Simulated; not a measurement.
Gd2Cl3: single-point calculation (part 1 of 3)

- system: Gd2Cl3 (10 atoms in the cell)
- method: DFT, PBE, dispersion d3bj, plane waves, PAW, spin-polarised

The structure derives from a Materials Project entry. Figures and captions count atoms from 1; the log counts them from 0 in places.

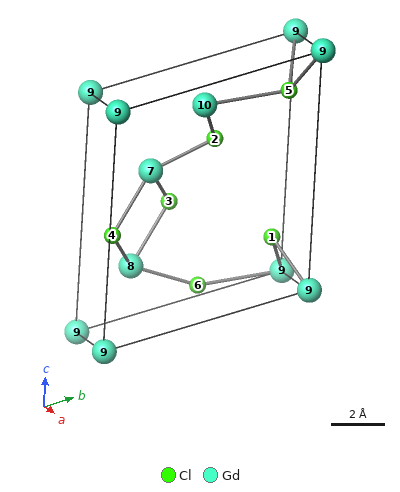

The input geometry (ball-and-stick view of the cell of the calculation, seen slightly off an axis; atoms are numbered from 1 in the order of the input). An atom can appear more than once, as a periodic image.

Key numbers

| quantity | value |
| --- | --- |
| outcome | converged |
| space group (tolerance 0.01 Å) | C2/m (12) |
| electrons treated | 114 |
| free energy | −43827.2114 eV |
| Fermi energy | 8.539 eV |
| gap on the k-point mesh | 0.17 eV |
| net moment of the cell | 28.00 μB |
| integrated absolute moment | 28.15 μB |
| pressure | −1.58 GPa |
| largest force (length of the vector) | 0.017 eV/Å |
| hardware | 8 threads of Arm Neoverse V1, 24 GiB of memory available, shared host |
| wall time | 2.4 min (CPU time 19 min) |
| peak memory | 2.5 GiB |

Notes

Settings chosen away from the usual ones: hamiltonian.dispersion set to d3bj. The program warns: near-symmetries of the structure were not used. Semilocal DFT without U tends to delocalise the f electrons of such compounds and to underestimate the gap.

The input
```yaml
crystal:
  lattice:
    - [3.9690955895, 0.0042984952, 0.0006169598]
    - [1.9758681717, 7.8809222923, -0.0827064155]
    - [1.9798851009, 2.9883938909, 9.1655694339]
  atoms:
    - { symbol: Cl, position: [0.4533784188, 0.8817622414, 0.2088980573] }
    - { symbol: Cl, position: [0.3625271566, 0.5837910318, 0.6885680894] }
    - { symbol: Cl, position: [0.0677982939, 0.4169517888, 0.4448553447] }
    - { symbol: Cl, position: [0.7481023942, 0.0485995041, 0.4526121288] }
    - { symbol: Cl, position: [0.6332015918, 0.9000040484, 0.8310064217] }
    - { symbol: Cl, position: [0.1827067517, 0.5655487094, 0.0664625087] }
    - { symbol: Gd, position: [0.5469902724, 0.2487906718, 0.654623882], spin: 7.47 }
    - { symbol: Gd, position: [0.2689128322, 0.2167603491, 0.242843806], spin: 7.47 }
    - { symbol: Gd, position: [0.9960989413, 0.0061998539, -0.0009777548], spin: 7.54 }
    - { symbol: Gd, position: [0.8198043571, 0.4593598012, 0.898443516], spin: 7.53 }
basis:
  ecutwfc: 420
kpoints:
  mp_grid: { grid: [8, 4, 4] }
hamiltonian:
  xc: pbe
  dispersion: d3bj
scf:
  occupations: { method: gaussian, width: 0.05 }
  lower_state_search: "off"
output:
  forces: true
  eigenvalues: true
  stress: true
magnetization:
  spin_polarized: true
```

Run as:
```bash
dft run input.yaml --threads 8 --pin off --max-ram 14336MiB --backend cpu --events-out ev --progress --plain --runs-dir out
```

Output
```
Warning: 1 symmetry operations that the atoms keep within the bar at which the run's group was sought (crystal.symmetry.tolerance 1.0e-5, or twice it) were not taken beside the 1 unitary ones that the detection took (of a slab, those that keep its plane). If the more symmetric cell is meant, write the vectors of crystal.lattice to more decimals, or, with the positions in fractional coordinates, give it by lengths and angles (which lays the cell in the standard orientation, to which the deck's other Cartesian keys then refer), with the lengths that are meant to be equal typed equal, the angles likewise, and each angle that the symmetry fixes typed at its exact value (of a frozen-density pass: in the run whose state it reads). The detection then takes those 1 too, where the atoms keep them as a group. The lattice (crystal.lattice as typed, or as saved on a frozen-density pass laid at its state's geometry) misses each of them by more than the tolerance, the farthest off changing a squared length by the fraction 4.2e-5. The run does not impose them: its cell is that one, or, where this deck is also told that its lattice was moved onto its group, that cell laid onto the operations that were taken. If the cell is strained on purpose, what lies past the tolerance is rightly left out.
Engine: dft, aarch64-unknown-linux-gnu
Pseudopotentials: kind: paw
Pseudopotential: Cl, paw, valence charge 7, recommended cutoff 420 eV (normal), Cl.paw
Pseudopotential: Gd, paw, valence charge 18, recommended cutoff 420 eV (normal), Gd.paw
Functional definition: PBE
  parameter kappa = 0.804
  parameter beta = 0.06672455060314922
  exchange = pbe_x(kappa = kappa, mu = beta*pi^2/3)
  correlation = pbe_c(beta = beta)
Crystal: 10 atoms, lattice volume = 287.597 Å³
Basis set: ecut = 420 eV, 5663 PW (Γ), exchange–correlation on 54×120×144 points (8 copies of the dense FFT grid, shifted against one another)
Bands: 87, of which v1, the nominal top of the filled ones, is band 57 counted from 1 (56 counted from 0)
Symmetry: 1 space group operations
Space group: P1 (ITA 1), of the structure as read, at distance tolerance 6.6e-5 Å
Magnetic group: BNS 1.1 (UNI 1), of the structure as read, at distance tolerance 6.6e-5 Å
k-points: 68 of 128 (time reversal used)
Non-local potential: Cl, projectors of the file, l = 0: 2, l = 1: 2, l = 2: 2
Non-local potential: Gd, projectors of the file, l = 0: 3, l = 1: 2, l = 2: 2, l = 3: 3
PAW form: soft (Blöchl's): semilocal exchange-correlation on the pseudo side does not see the compensation charge
PAW one-centre angular grid: Cl, 110 points (default); XC on 64 Gauss nodes
PAW one-centre angular grid: Gd, 590 points (default); XC on 64 Gauss nodes
Initial density: superposition of atomic densities (chi_scale 0.1, normalization cell, long waves kept (reshape's long-wave potential 0.85 eV rms))
Starting moments: Σ|m| = 30.01 μB on 4 of 10 sites
Initial wavefunctions: pseudopotential atomic-orbital guess
Functional: x = pbe(κ = 0.804, μ = 0.2195149727645171), c = pbe(β = 0.06672455060314922)
```
